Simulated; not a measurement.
Run report: Be₂O₂, single-point calculation

- system: Be₂O₂, multiplicity 3
- method: UKS LC-wPBE with omega 0.15 1/bohr/def2-TZVP

The geometry comes from this level: B3LYP-D4/def2-TZVP.

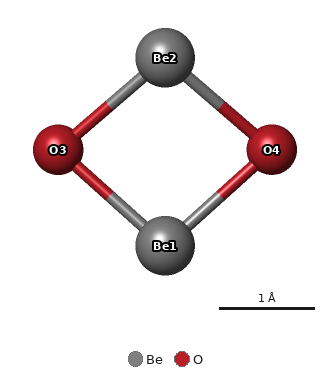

The structure (ball-and-stick view, seen on its broad side; atoms are numbered from 1 in the order of the input). Sticks mark near contacts.

Input
```yaml
crystal:
  periodic: [false, false, false]
  atoms:
    - {symbol: Be, position_ang: [0.979529, 0.175090, 0.107616]}
    - {symbol: Be, position_ang: [-0.976824, -0.167847, 0.139098]}
    - {symbol: O, position_ang: [0.193167, -1.110492, -0.092991]}
    - {symbol: O, position_ang: [-0.195862, 1.103249, -0.153722]}
basis:
  gaussian: {orbitals: def2-TZVP, initial_orbitals: start.molden}
magnetization: {spin_polarized: true, initial_magnetization: 2}
hamiltonian: {xc: {name: LC-wPBE, parameters: {omega: 0.15/bohr}}}
scf: {omitted_lower_state_checks: [starts]}
output: {orbitals: {seedname: orbitals}}
```

Command:
```bash
dft run in.yaml --threads 4 --pin off --events-out ev --progress --plain --max-ram 3916MiB
```

The program's output
```
Functional definition: LC-wPBE
  name "LC-wPBE"
  cite "Vydrov & Scuseria, J. Chem. Phys. 125, 234109 (2006) doi:10.1063/1.2409292"
  cite "Heyd & Scuseria, J. Chem. Phys. 120, 7274 (2004) doi:10.1063/1.1668634"
  cite "Ernzerhof & Perdew, J. Chem. Phys. 109, 3313 (1998) doi:10.1063/1.476928"
  cite "Perdew, Burke & Ernzerhof, Phys. Rev. Lett. 77, 3865 (1996) doi:10.1103/PhysRevLett.77.3865"
  parent pbe
  parameter omega = 0.4/bohr
  exchange = pbe_x_sr(omega) + exact_x_lr(omega)
  correlation = pbe_c
  with omega = 0.15/bohr from the input
these checks for a lower state are left out or cut short: starts
584 factors; their error is unknown
82 factors; integrals over basis functions are off by at most 4.2e-6 eV
mean field evaluation 1: about -4893.6382 eV, gradient 5.7e0 eV
mean field evaluation 2: about -4893.7226 eV, gradient 1.1e-1 eV
mean field evaluation 4: about -4893.7196 eV, gradient 4.2e-3 eV
mean field evaluation 8: about -4893.7196 eV, gradient 5.6e-5 eV
mean field -4893.71964302 eV, -179.8408797985 hartree, gradient 7.1e-6 eV, S^2 2.007450; 0 other end points of the search recorded, 0 dependent functions left out
reference -4893.71964309 eV, -179.8408798013 hartree; 13, 11 occupied and 87, 89 virtual orbitals, 584 factors
Total energy: -4893.71964309 eV, -179.8408798013 hartree
Checks for a lower state left out: starts
```

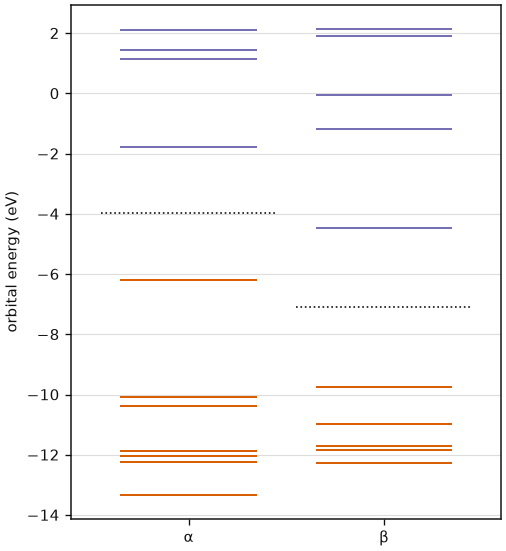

Orbital energies near the frontier for α and β spins; the dotted line parts filled from empty levels, and levels within 0.02 eV of each other stand side by side. α: highest filled −6.20 eV, lowest empty −1.77 eV, 4.43 eV apart; β: highest filled −9.76 eV, lowest empty −4.46 eV, 5.30 eV apart.

Summary

| quantity | value |
| --- | --- |
| outcome | converged |
| total energy | −4893.7196 eV |
| ⟨S²⟩ | 2.007 |
| SCF solution under orbital rotations | stable |
| HOMO (either spin) | −6.20 eV |
| LUMO (either spin) | −4.46 eV |
| hardware | 4 threads of Arm Neoverse V1, 23 GiB of memory available, shared host |
| wall time | 1.1 s (CPU time 3.9 s) |
| peak memory | 0.22 GiB |
